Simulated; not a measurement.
# GaCF (singlet): PBE, r2SCAN, PBE0, B3LYP, wB97M-V, B2PLYP, RPA-PBE over vertical spin and charge gaps, cc-pVDZ

How well do these functionals follow the top wave-function level for GaCF (singlet) over vertical spin and charge gaps?

The runs use an electronic-structure code, Gaussian basis; cc-pVDZ, all electrons in the functionals, frozen cores in the correlation of double hybrids and RPA.

Plan: PBE, r2SCAN, PBE0, B3LYP, wB97M-V, B2PLYP, RPA-PBE, at charge 0, singlet; charge 0, triplet; charge 1, doublet.

11 further runs of the same task are left out: 7 for a known fault of the program, 4 set aside as unsound or not needed. Runs told in other sessions of the task aren't counted.

## 1. What is computed

The geometry is a PBE0/def2-TZVP stationary point (not a proven minimum). No spin-orbit coupling is included. The filled d shell of Ga may be among the frozen orbitals whatever the setting's name suggests.

3 atoms, charge 0, spin multiplicity 1.

Atoms are counted from 1 here; the program's logs count them from 0.

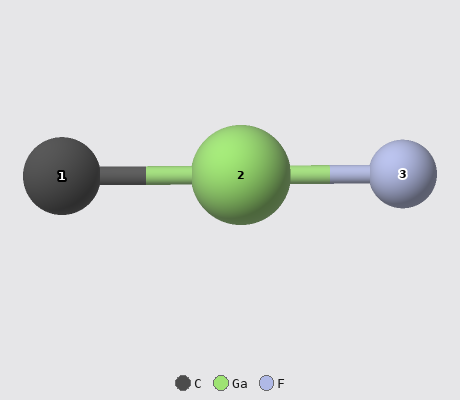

The geometry (carbon dark grey, gallium green, fluorine light blue); atoms are numbered from 1 in the order of the file.

No dispersion term is added; wB97M-V holds VV10 nonlocal correlation. B3LYP takes the VWN-RPA correlation.

The geometry shown and the zero of energy belong to the point charge 0, singlet. The yardstick, UCCSD(T), and other wave-function levels (R restricted, U unrestricted, valence and pair active spaces) come from earlier runs.

## 2. PBE, charge 0, singlet

Contents of in.yaml:

```yaml
crystal:
  periodic: [false, false, false]
  atoms:
    - {symbol: C, position_ang: [0.000000, 0.000000, 1.859600]}
    - {symbol: Ga, position_ang: [0.000000, 0.000000, -0.061600]}
    - {symbol: F, position_ang: [0.000000, 0.000000, -1.798000]}
basis:
  gaussian: {orbitals: cc-pVDZ}
magnetization: {spin_polarized: true, initial_magnetization: 0}
hamiltonian: {xc: {name: PBE}}
output: {orbitals: {seedname: orbitals}}
```

Command:

```console
dft run in.yaml --threads 1 --pin off --events-out ev --progress --plain --max-ram 4096MiB --backend cpu
```

Log:

```text
Functional definition: PBE
  name "PBE"
  cite "Perdew, Burke & Ernzerhof, Phys. Rev. Lett. 77, 3865 (1996) doi:10.1103/PhysRevLett.77.3865"
  parent pbe
  parameter kappa = 0.804
  parameter beta = 0.06672455060314922
  exchange = pbe_x(kappa = kappa, mu = beta*pi^2/3)
  correlation = pbe_c(beta = beta)
694 factors; their error is unknown
mean field evaluation 1: about -56107.0977 eV, gradient 3.5e1 eV
mean field evaluation 2: about -56067.7541 eV, gradient 7.6e1 eV
mean field evaluation 4: about -56108.2063 eV, gradient 2.9e1 eV
mean field evaluation 8: about -56113.7212 eV, gradient 2.4e0 eV
mean field evaluation 16: about -56113.7402 eV, gradient 3.6e-4 eV
mean field evaluation 32: about -56109.1065 eV, gradient 2.6e1 eV
mean field evaluation 64: about -56111.9083 eV, gradient 7.4e0 eV
mean field evaluation 96: about -56113.7383 eV, gradient 2.6e-1 eV
mean field -56114.77797514 eV, -2062.1800546238 hartree, gradient 2.3e-5 eV, S^2 1.003328; 11 other end points of the search recorded, 0 dependent functions left out
reference -56114.77800873 eV, -2062.1800558581 hartree; 23, 23 occupied and 32, 32 virtual orbitals, 694 factors
Total energy: -56114.77800873 eV, -2062.1800558581 hartree
```

Wall time 8.5 s (1 thread of AMD EPYC 7R13, shared host).

From the report: ⟨S²⟩ of the determinant 1.003 (pure singlet: 0.00). The determinant of PBE (⟨S²⟩ 1.00) is far from a pure spin state, so its energy mixes those of several spin states; that is harmless only where they are near-degenerate.

## 3. PBE, charge 0, triplet

in.yaml, as its differences from that of step 2:

```diff
@@ -8,3 +8,3 @@
   gaussian: {orbitals: cc-pVDZ}
-magnetization: {spin_polarized: true, initial_magnetization: 0}
+magnetization: {spin_polarized: true, initial_magnetization: 2}
 hamiltonian: {xc: {name: PBE}}
```

The command is unchanged.

Log:

```text
Functional definition: PBE
  name "PBE"
  cite "Perdew, Burke & Ernzerhof, Phys. Rev. Lett. 77, 3865 (1996) doi:10.1103/PhysRevLett.77.3865"
  parent pbe
  parameter kappa = 0.804
  parameter beta = 0.06672455060314922
  exchange = pbe_x(kappa = kappa, mu = beta*pi^2/3)
  correlation = pbe_c(beta = beta)
694 factors; their error is unknown
mean field evaluation 1: about -56108.7790 eV, gradient 3.5e1 eV
mean field evaluation 2: about -56069.4951 eV, gradient 7.5e1 eV
mean field evaluation 4: about -56112.6443 eV, gradient 2.1e1 eV
mean field evaluation 8: about -56115.1242 eV, gradient 1.3e-1 eV
mean field evaluation 16: about -56115.1045 eV, gradient 1.5e-5 eV
mean field -56115.10447437 eV, -2062.1920532493 hartree, gradient 1.5e-5 eV, S^2 2.004681; 0 other end points of the search recorded, 0 dependent functions left out
reference -56115.10450873 eV, -2062.1920545120 hartree; 24, 22 occupied and 31, 33 virtual orbitals, 694 factors
Total energy: -56115.10450873 eV, -2062.1920545120 hartree
```

Wall time 1 s (1 thread of AMD EPYC 7R13, shared host).

From the report: ⟨S²⟩ of the determinant 2.005 (pure triplet: 2.00).

From charge 0, singlet: -31.5 kJ/mol.

## 4. PBE, charge 1, doublet

in.yaml, as its differences from that of step 3:

```diff
@@ -8,3 +8,4 @@
   gaussian: {orbitals: cc-pVDZ}
-magnetization: {spin_polarized: true, initial_magnetization: 2}
+total_charge: 1
+magnetization: {spin_polarized: true, initial_magnetization: 1}
 hamiltonian: {xc: {name: PBE}}
```

Launched as before.

Log (excerpt; [...] marks lines left out):

```text
Functional definition: PBE
  name "PBE"
  cite "Perdew, Burke & Ernzerhof, Phys. Rev. Lett. 77, 3865 (1996) doi:10.1103/PhysRevLett.77.3865"
  parent pbe
[...]
694 factors; their error is unknown
[...]
mean field -56105.43805156 eV, -2061.8368187631 hartree, gradient 1.0e-5 eV, S^2 1.056429; 13 other end points of the search recorded, 0 dependent functions left out
reference -56105.43808740 eV, -2061.8368200802 hartree; 23, 22 occupied and 32, 33 virtual orbitals, 694 factors
Total energy: -56105.43808740 eV, -2061.8368200802 hartree
```

Wall time 6.5 s (1 thread of AMD EPYC 7R13, shared host).

From the report: ⟨S²⟩ of the determinant 1.056 (pure doublet: 0.75).

From charge 0, singlet: +901.2 kJ/mol.

## 5. r2SCAN, charge 0, singlet

Contents of in.yaml:

```yaml
crystal:
  periodic: [false, false, false]
  atoms:
    - {symbol: C, position_ang: [0.000000, 0.000000, 1.859600]}
    - {symbol: Ga, position_ang: [0.000000, 0.000000, -0.061600]}
    - {symbol: F, position_ang: [0.000000, 0.000000, -1.798000]}
basis:
  gaussian: {orbitals: cc-pVDZ}
magnetization: {spin_polarized: true, initial_magnetization: 0}
hamiltonian: {xc: {name: r2SCAN}}
output: {forces: true}
```

The command is unchanged.

Log (excerpt; [...] marks lines left out):

```text
Functional definition: r2SCAN
  name "r2SCAN"
  cite "Furness, Kaplan, Ning, Perdew & Sun, J. Phys. Chem. Lett. 11, 8208 (2020) doi:10.1021/acs.jpclett.0c02405"
  cite "Furness, Kaplan, Ning, Perdew & Sun, J. Phys. Chem. Lett. 11, 9248 (2020) doi:10.1021/acs.jpclett.0c03077"
  parent r2scan
[...]
694 factors; their error is unknown
[...]
mean field -56124.56168962 eV, -2062.5395994993 hartree, gradient 4.1e-5 eV, S^2 1.006770; 4 other end points of the search recorded, 0 dependent functions left out
[...]
reference -56124.56170299 eV, -2062.5395999906 hartree; 23, 23 occupied and 32, 32 virtual orbitals, 694 factors
Total energy: -56124.56170299 eV, -2062.5395999906 hartree
Atom 0 at     0.000000     0.000000     1.859600 Å, force     0.000000    -0.000000     0.139540 eV/Å
Atom 1 at     0.000000     0.000000    -0.061600 Å, force    -0.000000    -0.000000     0.533061 eV/Å
Atom 2 at     0.000000     0.000000    -1.798000 Å, force    -0.000000     0.000000    -0.672601 eV/Å
Dipole moment:     0.000000     0.000000    -0.195391 e Å
```

Run time: 10 s. Hardware: 1 thread of AMD EPYC 7R13, shared host.

From the report: ⟨S²⟩ of the determinant 1.007 (pure singlet: 0.00). The determinant of r2SCAN (⟨S²⟩ 1.01) is far from a pure spin state, so its energy mixes those of several spin states; that is harmless only where they are near-degenerate.

## 6. r2SCAN, charge 0, triplet

in.yaml, as its differences from that of step 5:

```diff
@@ -8,3 +8,3 @@
   gaussian: {orbitals: cc-pVDZ}
-magnetization: {spin_polarized: true, initial_magnetization: 0}
+magnetization: {spin_polarized: true, initial_magnetization: 2}
 hamiltonian: {xc: {name: r2SCAN}}
```

Same command.

Log (excerpt; [...] marks lines left out):

```text
Functional definition: r2SCAN
  name "r2SCAN"
  cite "Furness, Kaplan, Ning, Perdew & Sun, J. Phys. Chem. Lett. 11, 8208 (2020) doi:10.1021/acs.jpclett.0c02405"
  cite "Furness, Kaplan, Ning, Perdew & Sun, J. Phys. Chem. Lett. 11, 9248 (2020) doi:10.1021/acs.jpclett.0c03077"
  parent r2scan
[...]
694 factors; their error is unknown
[...]
mean field -56124.84798250 eV, -2062.5501205686 hartree, gradient 8.3e-5 eV, S^2 2.007042; 0 other end points of the search recorded, 0 dependent functions left out
[...]
reference -56124.84799613 eV, -2062.5501210693 hartree; 24, 22 occupied and 31, 33 virtual orbitals, 694 factors
Total energy: -56124.84799613 eV, -2062.5501210693 hartree
Atom 0 at     0.000000     0.000000     1.859600 Å, force     0.000000     0.000000     0.321274 eV/Å
Atom 1 at     0.000000     0.000000    -0.061600 Å, force    -0.000000    -0.000000     0.393776 eV/Å
Atom 2 at     0.000000     0.000000    -1.798000 Å, force    -0.000000     0.000000    -0.715050 eV/Å
Dipole moment:     0.000000     0.000000    -0.206802 e Å
```

It took 3.3 s on 1 thread of AMD EPYC 7R13, shared host.

From the report: ⟨S²⟩ of the determinant 2.007 (pure triplet: 2.00).

From charge 0, singlet: -27.6 kJ/mol.

## 7. r2SCAN, charge 1, doublet

in.yaml, as its differences from that of step 6:

```diff
@@ -8,4 +8,4 @@
   gaussian: {orbitals: cc-pVDZ}
-magnetization: {spin_polarized: true, initial_magnetization: 2}
+total_charge: 1
+magnetization: {spin_polarized: true, initial_magnetization: 1}
 hamiltonian: {xc: {name: r2SCAN}}
-output: {forces: true}
```

Launched as before.

Log (excerpt; [...] marks lines left out):

```text
Functional definition: r2SCAN
  name "r2SCAN"
  cite "Furness, Kaplan, Ning, Perdew & Sun, J. Phys. Chem. Lett. 11, 8208 (2020) doi:10.1021/acs.jpclett.0c02405"
  cite "Furness, Kaplan, Ning, Perdew & Sun, J. Phys. Chem. Lett. 11, 9248 (2020) doi:10.1021/acs.jpclett.0c03077"
  parent r2scan
[...]
694 factors; their error is unknown
[...]
mean field -56115.17969701 eV, -2062.1948176301 hartree, gradient 6.6e-5 eV, S^2 1.277825; 6 other end points of the search recorded, 0 dependent functions left out
reference -56115.17971056 eV, -2062.1948181282 hartree; 23, 22 occupied and 32, 33 virtual orbitals, 694 factors
Total energy: -56115.17971056 eV, -2062.1948181282 hartree
```

Wall time 10 s (1 thread of AMD EPYC 7R13, shared host).

From the report: ⟨S²⟩ of the determinant 1.278 (pure doublet: 0.75). The determinant of r2SCAN (⟨S²⟩ 1.28) is far from a pure spin state, so its energy mixes those of several spin states; that is harmless only where they are near-degenerate.

From charge 0, singlet: +905.2 kJ/mol.

## 8. PBE0, charge 0, singlet

in.yaml, as its differences from that of step 7:

```diff
@@ -8,4 +8,4 @@
   gaussian: {orbitals: cc-pVDZ}
-total_charge: 1
-magnetization: {spin_polarized: true, initial_magnetization: 1}
-hamiltonian: {xc: {name: r2SCAN}}
+magnetization: {spin_polarized: true, initial_magnetization: 0}
+hamiltonian: {xc: {name: PBE0}}
+output: {forces: true, orbitals: {seedname: orbitals}}
```

The command is unchanged.

Log (excerpt; [...] marks lines left out):

```text
Functional definition: PBE0
  name "PBE0"
  cite "Adamo & Barone, J. Chem. Phys. 110, 6158 (1999) doi:10.1063/1.478522"
  cite "Perdew, Burke & Ernzerhof, Phys. Rev. Lett. 77, 3865 (1996) doi:10.1103/PhysRevLett.77.3865"
  parent pbe
[...]
586 factors; integrals over basis functions are off by at most 7.2e-4 eV
[...]
mean field -56115.67836815 eV, -2062.2131434565 hartree, gradient 1.3e-5 eV, S^2 1.004286; 7 other end points of the search recorded, 0 dependent functions left out
[...]
reference -56115.67839301 eV, -2062.2131443700 hartree; 23, 23 occupied and 32, 32 virtual orbitals, 586 factors
Total energy: -56115.67839301 eV, -2062.2131443700 hartree
Atom 0 at     0.000000     0.000000     1.859600 Å, force     0.000000     0.000000     0.308972 eV/Å
Atom 1 at     0.000000     0.000000    -0.061600 Å, force    -0.000000    -0.000000     0.368782 eV/Å
Atom 2 at     0.000000     0.000000    -1.798000 Å, force     0.000000     0.000000    -0.677754 eV/Å
Dipole moment:     0.000000     0.000000    -0.198557 e Å
```

It took 7 s on 1 thread of AMD EPYC 7R13, shared host.

From the report: ⟨S²⟩ of the determinant 1.004 (pure singlet: 0.00). The determinant of PBE0 (⟨S²⟩ 1.00) is far from a pure spin state, so its energy mixes those of several spin states; that is harmless only where they are near-degenerate.

## 9. PBE0, charge 0, triplet

in.yaml, as its differences from that of step 8:

```diff
@@ -8,3 +8,3 @@
   gaussian: {orbitals: cc-pVDZ}
-magnetization: {spin_polarized: true, initial_magnetization: 0}
+magnetization: {spin_polarized: true, initial_magnetization: 2}
 hamiltonian: {xc: {name: PBE0}}
```

The command is unchanged.

Log (excerpt; [...] marks lines left out):

```text
Functional definition: PBE0
  name "PBE0"
  cite "Adamo & Barone, J. Chem. Phys. 110, 6158 (1999) doi:10.1063/1.478522"
  cite "Perdew, Burke & Ernzerhof, Phys. Rev. Lett. 77, 3865 (1996) doi:10.1103/PhysRevLett.77.3865"
  parent pbe
[...]
586 factors; integrals over basis functions are off by at most 7.2e-4 eV
[...]
mean field -56116.02953261 eV, -2062.2260485126 hartree, gradient 7.8e-6 eV, S^2 2.005597; 0 other end points of the search recorded, 0 dependent functions left out
[...]
reference -56116.02955792 eV, -2062.2260494424 hartree; 24, 22 occupied and 31, 33 virtual orbitals, 586 factors
Total energy: -56116.02955792 eV, -2062.2260494424 hartree
Atom 0 at     0.000000     0.000000     1.859600 Å, force     0.000000     0.000000     0.359829 eV/Å
Atom 1 at     0.000000     0.000000    -0.061600 Å, force    -0.000000    -0.000000     0.344336 eV/Å
Atom 2 at     0.000000     0.000000    -1.798000 Å, force     0.000000     0.000000    -0.704165 eV/Å
Dipole moment:     0.000000     0.000000    -0.214903 e Å
```

Wall time 2 s (1 thread of AMD EPYC 7R13, shared host).

From the report: ⟨S²⟩ of the determinant 2.006 (pure triplet: 2.00).

From charge 0, singlet: -33.9 kJ/mol.

## 10. PBE0, charge 1, doublet

in.yaml, as its differences from that of step 9:

```diff
@@ -8,4 +8,5 @@
   gaussian: {orbitals: cc-pVDZ}
-magnetization: {spin_polarized: true, initial_magnetization: 2}
+total_charge: 1
+magnetization: {spin_polarized: true, initial_magnetization: 1}
 hamiltonian: {xc: {name: PBE0}}
-output: {forces: true, orbitals: {seedname: orbitals}}
+output: {orbitals: {seedname: orbitals}}
```

The command is unchanged.

Log (excerpt; [...] marks lines left out):

```text
Functional definition: PBE0
  name "PBE0"
  cite "Adamo & Barone, J. Chem. Phys. 110, 6158 (1999) doi:10.1063/1.478522"
  cite "Perdew, Burke & Ernzerhof, Phys. Rev. Lett. 77, 3865 (1996) doi:10.1103/PhysRevLett.77.3865"
  parent pbe
[...]
586 factors; integrals over basis functions are off by at most 7.2e-4 eV
[...]
mean field -56106.42722013 eV, -2061.8731700374 hartree, gradient 4.2e-5 eV, S^2 1.137717; 5 other end points of the search recorded, 0 dependent functions left out
reference -56106.42724645 eV, -2061.8731710048 hartree; 23, 22 occupied and 32, 33 virtual orbitals, 586 factors
Total energy: -56106.42724645 eV, -2061.8731710048 hartree
```

Wall time 3.9 s (1 thread of AMD EPYC 7R13, shared host).

From the report: ⟨S²⟩ of the determinant 1.138 (pure doublet: 0.75).

From charge 0, singlet: +892.6 kJ/mol.

The fields below are evaluated on a grid from the run's orbitals.

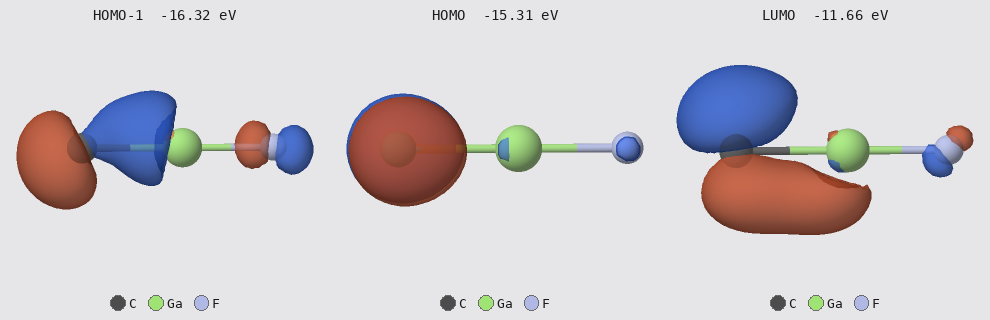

Frontier orbitals at PBE0/cc-pVDZ (alpha spin); each surface holds 70 % of the orbital's density, blue and red mark the sign.

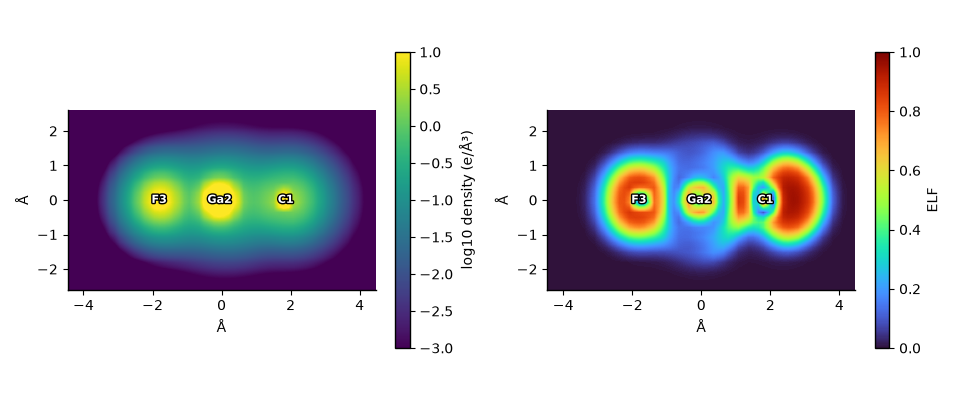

Density (left) and ELF (right) in a plane through or near 3 of the atoms.

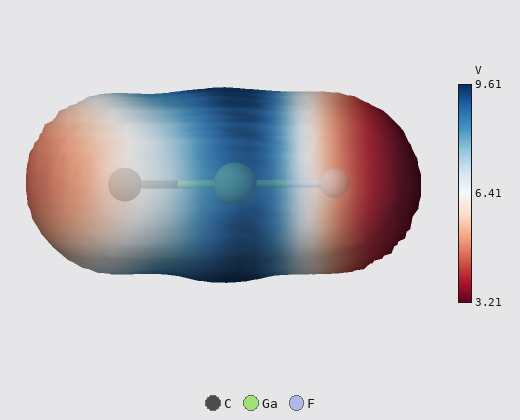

Electrostatic potential on the surface of density 0.002 e/bohr³; red is low, blue high. It runs from 3.21 V near F3 to 9.61 V near Ga2.

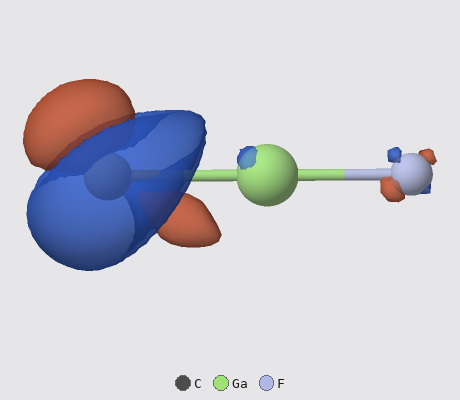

Spin density at ±0.05 e/Å³ (alpha excess blue, beta excess red).

## 11. B3LYP, charge 0, singlet

in.yaml, as its differences from that of step 10:

```diff
@@ -8,5 +8,3 @@
   gaussian: {orbitals: cc-pVDZ}
-total_charge: 1
-magnetization: {spin_polarized: true, initial_magnetization: 1}
-hamiltonian: {xc: {name: PBE0}}
-output: {orbitals: {seedname: orbitals}}
+magnetization: {spin_polarized: true, initial_magnetization: 0}
+hamiltonian: {xc: {name: B3LYP}}
```

Launched as before.

Log (excerpt; [...] marks lines left out):

```text
Functional definition: B3LYP
  name "B3LYP"
  cite "Stephens, Devlin, Chabalowski & Frisch, J. Phys. Chem. 98, 11623 (1994) doi:10.1021/j100096a001"
  cite "Becke, Phys. Rev. A 38, 3098 (1988) doi:10.1103/PhysRevA.38.3098"
  cite "Lee, Yang & Parr, Phys. Rev. B 37, 785 (1988) doi:10.1103/PhysRevB.37.785"
  cite "Vosko, Wilk & Nusair, Can. J. Phys. 58, 1200 (1980) doi:10.1139/p80-159"
[...]
586 factors; integrals over basis functions are off by at most 7.2e-4 eV
[...]
mean field -56127.85354378 eV, -2062.6605729084 hartree, gradient 8.0e-5 eV, S^2 1.003268; 5 other end points of the search recorded, 0 dependent functions left out
reference -56127.85373864 eV, -2062.6605800694 hartree; 23, 23 occupied and 32, 32 virtual orbitals, 586 factors
Total energy: -56127.85373864 eV, -2062.6605800694 hartree
```

Wall time 6.5 s (1 thread of AMD EPYC 7R13, shared host).

From the report: ⟨S²⟩ of the determinant 1.003 (pure singlet: 0.00). The determinant of B3LYP (⟨S²⟩ 1.00) is far from a pure spin state, so its energy mixes those of several spin states; that is harmless only where they are near-degenerate.

## 12. B3LYP, charge 0, triplet

in.yaml, as its differences from that of step 11:

```diff
@@ -8,3 +8,3 @@
   gaussian: {orbitals: cc-pVDZ}
-magnetization: {spin_polarized: true, initial_magnetization: 0}
+magnetization: {spin_polarized: true, initial_magnetization: 2}
 hamiltonian: {xc: {name: B3LYP}}
```

Same command.

Log (excerpt; [...] marks lines left out):

```text
Functional definition: B3LYP
  name "B3LYP"
  cite "Stephens, Devlin, Chabalowski & Frisch, J. Phys. Chem. 98, 11623 (1994) doi:10.1021/j100096a001"
  cite "Becke, Phys. Rev. A 38, 3098 (1988) doi:10.1103/PhysRevA.38.3098"
  cite "Lee, Yang & Parr, Phys. Rev. B 37, 785 (1988) doi:10.1103/PhysRevB.37.785"
  cite "Vosko, Wilk & Nusair, Can. J. Phys. 58, 1200 (1980) doi:10.1139/p80-159"
[...]
586 factors; integrals over basis functions are off by at most 7.2e-4 eV
[...]
mean field -56128.16104980 eV, -2062.6718735460 hartree, gradient 1.4e-5 eV, S^2 2.005726; 0 other end points of the search recorded, 0 dependent functions left out
reference -56128.16124405 eV, -2062.6718806848 hartree; 24, 22 occupied and 31, 33 virtual orbitals, 586 factors
Total energy: -56128.16124405 eV, -2062.6718806848 hartree
```

Wall time 1.7 s (1 thread of AMD EPYC 7R13, shared host).

From the report: ⟨S²⟩ of the determinant 2.006 (pure triplet: 2.00).

From charge 0, singlet: -29.7 kJ/mol.

## 13. B3LYP, charge 1, doublet

in.yaml, as its differences from that of step 12:

```diff
@@ -8,3 +8,4 @@
   gaussian: {orbitals: cc-pVDZ}
-magnetization: {spin_polarized: true, initial_magnetization: 2}
+total_charge: 1
+magnetization: {spin_polarized: true, initial_magnetization: 1}
 hamiltonian: {xc: {name: B3LYP}}
```

Same command.

Log (excerpt; [...] marks lines left out):

```text
Functional definition: B3LYP
  name "B3LYP"
  cite "Stephens, Devlin, Chabalowski & Frisch, J. Phys. Chem. 98, 11623 (1994) doi:10.1021/j100096a001"
  cite "Becke, Phys. Rev. A 38, 3098 (1988) doi:10.1103/PhysRevA.38.3098"
  cite "Lee, Yang & Parr, Phys. Rev. B 37, 785 (1988) doi:10.1103/PhysRevB.37.785"
  cite "Vosko, Wilk & Nusair, Can. J. Phys. 58, 1200 (1980) doi:10.1139/p80-159"
[...]
586 factors; integrals over basis functions are off by at most 7.2e-4 eV
[...]
mean field -56118.55054691 eV, -2062.3186940792 hartree, gradient 2.8e-5 eV, S^2 0.992662; 4 other end points of the search recorded, 0 dependent functions left out
reference -56118.55074623 eV, -2062.3187014039 hartree; 23, 22 occupied and 32, 33 virtual orbitals, 586 factors
Total energy: -56118.55074623 eV, -2062.3187014039 hartree
```

Run time: 3.6 s. Hardware: 1 thread of AMD EPYC 7R13, shared host.

From the report: ⟨S²⟩ of the determinant 0.993 (pure doublet: 0.75).

From charge 0, singlet: +897.6 kJ/mol.

(Continued in part 2 of 2.)
